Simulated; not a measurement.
# A convergence test on NbInO4 (P2/c): k mesh of the hybrid

Aim: see how gap, energy and time of NbInO4 (P2/c) follow the k mesh of the hybrid.

Main program and level: unnamed code; DFT, HSE06, plane waves, PAW.

**1. Set-up**

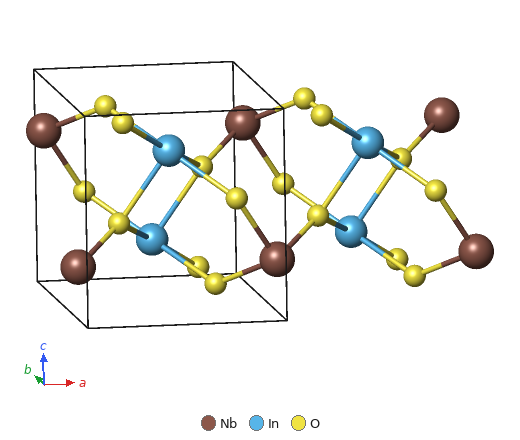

Start, viewed slightly off an axis; niobium brown, indium blue, oxygen yellow. 2×1×1 cells are drawn. Some periodic images of atoms are drawn too.

Coordinates:

```cif
data_structure
_symmetry_space_group_name_H-M 'P 1'
_symmetry_Int_Tables_number 1
_cell_length_a 4.8355
_cell_length_b 5.7709
_cell_length_c 5.1440
_cell_angle_alpha 90.000
_cell_angle_beta 91.130
_cell_angle_gamma 90.000
_cell_volume 143.52
loop_
_atom_site_label
_atom_site_type_symbol
_atom_site_fract_x
_atom_site_fract_y
_atom_site_fract_z
_atom_site_occupancy
Nb1 Nb 0.00000 0.17790 0.25000 1
Nb2 Nb 0.00000 0.82210 0.75000 1
In3 In 0.50000 0.68250 0.25000 1
In4 In 0.50000 0.31750 0.75000 1
O5 O 0.26000 0.61800 0.90100 1
O6 O 0.74000 0.61800 0.59900 1
O7 O 0.74000 0.38200 0.09900 1
O8 O 0.26000 0.38200 0.40100 1
O9 O 0.21700 0.89800 0.43800 1
O10 O 0.78300 0.89800 0.06200 1
O11 O 0.78300 0.10200 0.56200 1
O12 O 0.21700 0.10200 0.93800 1
```

The cell and positions come from the Crystallography Open Database and are kept as given unless a step says otherwise. The default PAW set here is soft_2. Its files were made with PBE.

**2. k mesh of the hybrid: 2×2×2**

input.yaml

```yaml
crystal:
  lattice:
    - [4.8355, 0.0, 0.0]
    - [0.0, 5.7709, 0.0]
    - [-0.1014445258, 0.0, 5.1429996119]
  atoms:
    - { symbol: Nb, position: [0.0, 0.1779, 0.25] }
    - { symbol: Nb, position: [0.0, 0.8221, 0.75] }
    - { symbol: In, position: [0.5, 0.6825, 0.25] }
    - { symbol: In, position: [0.5, 0.3175, 0.75] }
    - { symbol: O, position: [0.26, 0.618, 0.901] }
    - { symbol: O, position: [0.74, 0.618, 0.599] }
    - { symbol: O, position: [0.74, 0.382, 0.099] }
    - { symbol: O, position: [0.26, 0.382, 0.401] }
    - { symbol: O, position: [0.217, 0.898, 0.438] }
    - { symbol: O, position: [0.783, 0.898, 0.062] }
    - { symbol: O, position: [0.783, 0.102, 0.562] }
    - { symbol: O, position: [0.217, 0.102, 0.938] }
kpoints:
  mp_grid: { grid: [2, 2, 2] }
  band_path:
    path:
      - [0.0, 0.0, 0.0]
      - [0.0, 0.5, 0.0]
      - [0.0, 0.5, 0.5]
      - [0.0, 0.0, 0.5]
      - [-0.5, 0.0, 0.5]
      - [-0.5, 0.5, 0.5]
      - [-0.5, 0.5, 0.0]
      - [-0.5, 0.0, 0.0]
      - [0.3333333333, 0.0, -0.25]
      - [0.1666666667, 0.0, -0.5]
    npoints: 1
hamiltonian:
  xc: hse06
scf:
  occupations: { method: fixed }
  n_extra_bands: 8
output:
  eigenvalues: true
```

Command:

```console
dft run input.yaml --threads 24 --pin off --max-ram 82944MiB --backend cuda --events-out ev --progress --plain --runs-dir out --devices 1 --max-vram 78GiB
```

Numbers of over 12 decimals in the logs are rounded to 6 here.

The log of the run:

```text
scf.n_extra_bands = 8 over 50 filled bands (N_el = 100.0): the run solves 58 bands
exact exchange: scf.exx.singularity resolves to wigner_seitz, which cuts the screened interaction at the faces of the exchange supercell's Wigner-Seitz cell, so that each pair interacts once, at the shortest of its separations (the periodic images that this leaves out come, for a point-like exchange hole, to about 0.006 eV on a filled level). The cut falls within the interaction's reach, and what an exchange supercel [...]
GPUs: using 1 of 1 available (devices: 1).
Engine: dft, aarch64-unknown-linux-gnu
Pseudopotentials: kind: paw
Pseudopotential: Nb, paw, valence charge 13, recommended cutoff 420 eV (normal), Nb.paw
Pseudopotential: In, paw, valence charge 13, recommended cutoff 420 eV (normal), In.paw
Pseudopotential: O, paw, valence charge 6, recommended cutoff 420 eV (normal), O.paw
Functional definition: HSE06
  parameter a = 0.25
  parameter omega = 0.11/bohr
  exchange = pbe_x - a*pbe_x_sr(omega) + a*exact_x_sr(omega)
  correlation = pbe_c
davidson cushion auto → on  (no smearing: the cushion is to keep the highest requested band from converging to the state above it; pin scf.eigensolver.cushion to override)
[...]
Crystal: 12 atoms, lattice volume = 143.516 Å³
Basis set: ecut = 420 eV, 2809 PW (Γ)
Bands: 58, of which v1, the nominal top of the filled ones, is band 50 counted from 1 (49 counted from 0)
Symmetry: 4 space group operations
Space group: P2/c (ITA 13), of the structure as read, at distance tolerance 5.2e-5 Å
k-points: 8
Non-local potential: Nb, projectors of the file, l = 0: 3, l = 1: 2, l = 2: 2, l = 3: 1
Non-local potential: In, projectors of the file, l = 0: 2, l = 1: 2, l = 2: 2, l = 3: 2
Non-local potential: O, projectors of the file, l = 0: 2, l = 1: 2, l = 2: 1
PAW form: soft (Blöchl's): semilocal exchange-correlation on the pseudo side does not see the compensation charge
PAW frozen core: Nb, regenerated for the run's functional, and the local potential with it (the file was generated under x = pbe(κ = 0.804, μ = 0.219515), c = pbe(β = 0.066725))
PAW frozen core: In, regenerated for the run's functional, and the local potential with it (the file was generated under x = pbe(κ = 0.804, μ = 0.219515), c = pbe(β = 0.066725))
PAW frozen core: O, regenerated for the run's functional, and the local potential with it (the file was generated under x = pbe(κ = 0.804, μ = 0.219515), c = pbe(β = 0.066725))
PAW one-centre angular grid: Nb, 590 points (default); XC on 64 Gauss nodes
PAW one-centre angular grid: In, 590 points (default); XC on 64 Gauss nodes
PAW one-centre angular grid: O, 110 points (default); XC on 96 Gauss nodes
Initial density: superposition of atomic densities (neutral atoms: chi_scale 0, normalization atom), corrected by the library's trained network
Initial wavefunctions: pseudopotential atomic-orbital guess
[...]
Functional: x = pbe(κ = 0.804, μ = 0.219515), c = pbe(β = 0.066725), warm-up for x = pbe(κ = 0.804, μ = 0.219515) + 0.25 (exact − pbe) at short range (hse, ω = 0.207870 Å⁻¹), c = pbe(β = 0.066725); HSE06 as pw.x's `hse` composes it (authors' and Libxc's form: `xc: wpbeh`)
SCF iter   1: F=—  HF=-24846.547751 eV  |F-HF|=—  |Δ(HF+E_count)|=         —  Δρ=2.62e-3  dr2=3.72e-3  ethr=1.77e-3  ⟨swp⟩=5.2  Hψ=2170  notcnv=0
preconditioner: auto → none  [insulator: Δε(μ)=3.428 eV  Ē_g=14.993 eV  n_scr=38 (ndim 8)  ℏωp=30.4 eV  f_vac=0.027]
SCF iter   2: F=—  HF=-24846.556528 eV  |F-HF|=—  |Δ(HF+E_count)|=   8.78e-3  Δρ=1.91e-3  dr2=3.91e-3  ethr=3.72e-6  ⟨swp⟩=6.2  Hψ=1938  notcnv=0  defer=3
SCF iter   3: F=-24846.556475 eV  HF=-24846.556231 eV  |F-HF|=2.43e-4  |Δ(HF+E_count)|=   2.97e-4  Δρ=8.77e-4  dr2=4.92e-4  ethr=3.72e-6  ⟨swp⟩=3.4  Hψ=1168  notcnv=0
SCF 1 stopped early in 3 iterations: F = -24846.556475 eV  dr2 = 4.92e-4
  greatest PAW one-centre occupation: 0.999 electrons in one spin orbital (limit 2), on the Nb atom at site 1 (counted from 0), in its partial waves of l = 0
[...]
Exchange kernel: α = 0.2500, screened, ω = 0.2079 Å⁻¹, Wigner–Seitz truncation, v(0) = 923.8572 eV·Å³, q-mesh 2×2×2, nearest image of the exchange supercell L = 9.67 Å, pair-density grid 25×32×30, without the augmentation charges, whose exchange is taken in its separable form by FFT convolution over the k-point mesh (sized by the pseudopotential files, 36×40×36 at the most), smooth part of the exact exchange by density-matrix convolution in up to 1.50 GiB of GPU memory as planned if the GPU has room (build and FFT work areas not counted)
Frozen-core exchange: fock
SCF iter   1: F=—  HF=-24857.375515 eV  |F-HF|=—  |Δ(HF+E_count)|=         —  Δρ=1.70e-2  dr2=7.23e-1  ethr=4.92e-6  ⟨swp⟩=7.0  Hψ=2341  notcnv=0
preconditioner: auto → none  [insulator: Δε(μ)=5.330 eV  Ē_g=14.651 eV  n_scr=38 (ndim 8)  ℏωp=28.4 eV  f_vac=0.027]
SCF iter   2: F=—  HF=-24857.290934 eV  |F-HF|=—  |Δ(HF+E_count)|=   8.46e-2  Δρ=1.59e-2  dr2=4.96e-1  ethr=4.92e-6  ⟨swp⟩=6.6  Hψ=2217  notcnv=0
[...]
SCF iter   7: F=-24857.242049 eV  HF=-24857.242056 eV  |F-HF|=6.75e-6  |Δ(HF+E_count)|=   5.71e-5  Δρ=1.16e-4  dr2=1.90e-5  ethr=2.54e-7  ⟨swp⟩=2.6  Hψ=1033  notcnv=0
SCF 2 stopped early in 7 iterations: F = -24857.242049 eV  dr2 = 1.90e-5
  greatest PAW one-centre occupation: 1.000 electrons in one spin orbital (limit 2), on the Nb atom at site 1 (counted from 0), in its partial waves of l = 0
hybrid outer 1: dexx = +6.425e-2 eV, tail = 1.46e-4 eV
[...]
Exchange kernel: α = 0.2500, screened, ω = 0.2079 Å⁻¹, Wigner–Seitz truncation, v(0) = 923.8572 eV·Å³, q-mesh 2×2×2, nearest image of the exchange supercell L = 9.67 Å, pair-density grid 25×32×30, without the augmentation charges, whose exchange is taken in its separable form by FFT convolution over the k-point mesh (sized by the pseudopotential files, 36×40×36 at the most), smooth part of the exact exchange by density-matrix convolution in up to 1.50 GiB of GPU memory as planned if the GPU has room (build and FFT work areas not counted)
Frozen-core exchange: fock
SCF iter   1: F=—  HF=-24857.240623 eV  |F-HF|=—  |Δ(HF+E_count)|=         —  Δρ=1.52e-4  dr2=3.15e-5  ethr=7.29e-7  ⟨swp⟩=4.8  Hψ=1076  notcnv=0
[...]
iter 2 solved again at ethr=2.86e-9 eV; its pass at ethr=2.96e-8 eV (dr2=2.86e-6 eV) is discarded
SCF iter   2: F=—  HF=-24857.240618 eV  |F-HF|=—  |Δ(HF+E_count)|=   4.67e-6  Δρ=5.18e-5  dr2=3.16e-6  ethr=2.86e-9  ⟨swp⟩=2.4  Hψ=2394  notcnv=0
SCF iter   3: F=—  HF=-24857.240619 eV  |F-HF|=—  |Δ(HF+E_count)|=   1.27e-6  Δρ=2.30e-5  dr2=5.97e-7  ethr=2.83e-9  ⟨swp⟩=5.1  Hψ=1105  notcnv=0  defer=15
SCF iter   4: F=-24857.240619 eV  HF=-24857.240619 eV  |F-HF|=3.54e-9  |Δ(HF+E_count)|=   9.02e-8  Δρ=8.09e-6  dr2=4.52e-8  ethr=5.08e-10  ⟨swp⟩=3.5  Hψ=1179  notcnv=0  defer=2
SCF 3 converged in 4 iterations: F = -24857.240619 eV  dr2 = 4.52e-8
hybrid outer 2: dexx = +2.008e-6 eV, tail = 1.23e-7 eV, Δε = 4.20e-3 eV (about 1.56e-4 eV left of the loop's levels)
[...]
NSCF: frozen V_eff on 10 k-points
hybrid SCF converged: 2 outer / 11 inner (+3 warm-up), last move |dexx| = 2.01e-6 eV, tail = 1.23e-7 eV
Stability not checked: this state was not tested for a lower state beside it, because the functional holds exact exchange (a hybrid, or Hartree-Fock), whose exchange loop this test does not read (fock_operator; see scf.lower_state_search)
Free energy (F): -24857.240619 eV
Frozen-core exchange: fock
Harris-Foulkes:  -24857.240619 eV  (|F-HF|=3.54e-9)
Internal energy: -24857.240619 eV  (E = F + TS)
E sigma→0 (E₀):  -24857.240619 eV
Fermi energy:    7.836162 eV
--- Per-component energies (eV) ---
  E_band       = -500.914523
  E_kinetic    = 2690.632270
  E_local      = -6451.527163  (includes V_loc(G=0)·N_el)
  E_nonlocal   = 1343.472328
  E_hartree    = 2308.938529
  E_xc         = -1093.918850
  E_vxc        = -1093.350642  (∫ρ·V_xc dr)
  E_exx        = -293.666355  (= α·E_x^exact, valence–valence)
  E_paw        = -15727.234760  (= ΣΔE_a)
  E_vpaw       = -1020.705731  (= ΣTr[D̂ρ^β])
  E_aug_tail   = 0.019505  (compensation charges beyond the density's cutoff)
  E_ewald      = -7633.930159
  E_core_change = -0.025965  (= ΣΔE_core)
  E_smearing   = -0.000000  (= −TS)
  E_closure    = 0.000000  (closes the sum)
  Σ components = -24857.240619   (vs F -24857.240619, Δ=0.00e0)
--- Band table (eV; the first three rows and the last of 8) ---
  k-point 0: bands = [... 46 lower, 7.3213, 7.4221, 7.6889, 7.7160, 12.9901, 13.5017, 13.6024, 13.6310, ... 4 higher]
  k-point 1: bands = [... 46 lower, 7.4341, 7.4341, 7.6659, 7.6659, 12.8724, 12.8724, 13.5711, 13.5711, ... 4 higher]
  k-point 2: bands = [... 46 lower, 7.3128, 7.3376, 7.5010, 7.8362, 12.8378, 13.6335, 13.7913, 13.9334, ... 4 higher]
  k-point 7: bands = [... 46 lower, 7.0010, 7.0010, 7.5337, 7.5337, 13.5130, 13.5130, 13.5579, 13.5579, ... 4 higher]
```

Wall time 4.8 s (1 × NVIDIA GB200 (shared by 2 runs) with 24 threads of Arm Neoverse V2, shared host); peak memory 1.5 GiB.

In the SCF lines HF is the Harris–Foulkes energy and dr2 the Hartree energy of the density residual, in eV; the loop may stop once dr2 is under the threshold and the program's other checks hold. Hψ counts applications of the Hamiltonian.

Numbers from this step:

```
gap                     : 4.836 eV
valence top at          : k = (0.333, 0.000, -0.250)
conduction bottom at    : k = (0.167, 0.000, -0.500)
least direct gap        : 5.002 eV
exact-exchange fraction : 0.25
```

The gap is indirect, with the least direct gap 0.17 eV higher.

**3. k mesh of the hybrid: 4×2×2**

Changes to input.yaml since step 2:

```diff
@@ -19,3 +19,3 @@
 kpoints:
-  mp_grid: { grid: [2, 2, 2] }
+  mp_grid: { grid: [4, 2, 2] }
   band_path:
```

The log of the run:

```text
[...]
GPUs: using 1 of 1 available (devices: 1).
[...]
Crystal: 12 atoms, lattice volume = 143.516 Å³
Basis set: ecut = 420 eV, 2809 PW (Γ)
Bands: 58, of which v1, the nominal top of the filled ones, is band 50 counted from 1 (49 counted from 0)
[... 1 set-up line as in the run before ...]
[...]
k-points: 12 of 16
[...]
Fermi energy:    7.838633 eV
[...]
--- Band table (eV; the first three rows and the last of 12) ---
  k-point 0: bands = [... 46 lower, 7.3211, 7.4226, 7.6906, 7.7158, 12.9897, 13.4994, 13.6029, 13.6302, ... 4 higher]
  k-point 1: bands = [... 46 lower, 7.4329, 7.4329, 7.6670, 7.6670, 12.8719, 12.8719, 13.5710, 13.5710, ... 4 higher]
  k-point 2: bands = [... 46 lower, 7.3118, 7.3350, 7.5024, 7.8386, 12.8373, 13.6283, 13.7894, 13.9342, ... 4 higher]
  k-point 11: bands = [... 46 lower, 6.9995, 6.9995, 7.5333, 7.5333, 13.5113, 13.5113, 13.5574, 13.5574, ... 4 higher]
[key lines of the parts left out:]
Free energy (F): -24857.249434 eV
```

It took 6 s on 1 × NVIDIA GB200 (shared by 2 runs) with 24 threads; peak memory 1.6 GiB; 38 s of CPU time.

Numbers from this step:

| Item | Value |
| --- | --- |
| gap | 4.840 eV |
| valence top at | k = (0.333, 0.000, -0.250) |
| conduction bottom at | k = (0.167, 0.000, -0.500) |
| least direct gap | 4.999 eV |

The gap is 4.840 eV, +0.004 eV from the run before at this level.

**4. The series**

Differences are against the last row; a negative gap means that bands overlap, and a run with a band path holds that path's time. Times are wall times on 1 × NVIDIA GB200 (shared by 2 runs) with 24 threads of Arm Neoverse V2, shared host, good to a factor of about two.

| k mesh of the hybrid | gap (eV) | direct gap (eV) | gap error (eV) | energy error (meV/atom) | irreducible k | time |
| --- | --- | --- | --- | --- | --- | --- |
| 2×2×2 | 4.836 | 5.002 | −0.004 | +0.7 | 8 | 4.8 s |
| 4×2×2 | 4.840 | 4.999 | +0.000 | +0.0 | 12 | 6 s |

**5. Summary of results**

```
2×2×2 : 4.836 eV
4×2×2 : 4.840 eV
```

What this shows: The gap holds to 0.02 eV from 2×2×2 on, the cheapest setting tried. At 2×2×2 the gap is off by −0.004 eV and the energy by +1 meV/atom. The gap is read over the mesh and added points near the edges, so meshes differ mainly through the density and, for a hybrid, the exchange operator.

[Paths, hosts, dates, memory and timing lines, banners, echoed tables and standing remarks are left out of the program output.]

[Logs are printed without paths, hosts, clocks, repeated set-up lines and the standing remarks that a program may print on its own settings, such as how far it seeks lower states.]

[Runs of the session that timed out or met a known fault of the program may be left out.]

[Cells called generated may have been cut or substituted from an entry of the Crystallography Open Database or the Materials Project.]

[Hosts, paths, dates, database ids (printed as entryN), source tags and the programs' standing remarks are cut or masked in the printed files.]
